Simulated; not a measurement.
# Relaxation around Ca on the Al site in AlN

Ca on the Al site in AlN, a crystal with space group P6₃mc: neutral, in a supercell of 72 atoms whose total spin moment was set to 1 μB. The atoms were relaxed with r²SCAN.

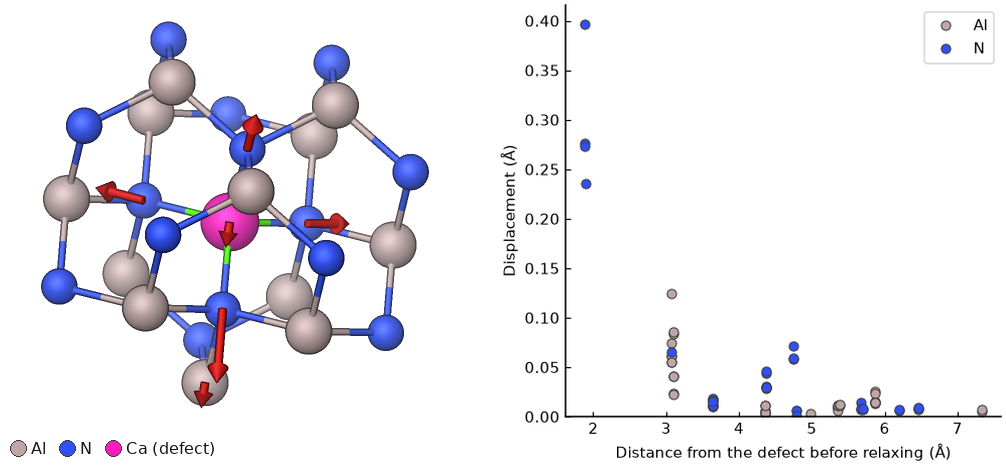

Left: the surroundings of the defect before relaxing, with arrows 4 times as long as the displacements. Right: how far each other atom moves.

The nearest neighbours of the Ca atom are four N. Their distance from it grows from 1.89 to 2.19 Å on average. Ca itself leaves the site's centre by 0.12 Å. The largest displacement of another atom is 0.40 Å; beyond 4.7 Å, half the shortest distance between a defect and its periodic image, no atom moves by more than 0.08 Å.

The run (relaxation of atoms, r2SCAN, spin-polarised, CaAl35N36, 72 atoms, k-mesh 1×1×1, cutoff 500 eV) took 9.9 min on 4 threads of Intel Xeon Platinum 8259CL at 2.50GHz (Skylake/Cascade Lake), shared host.
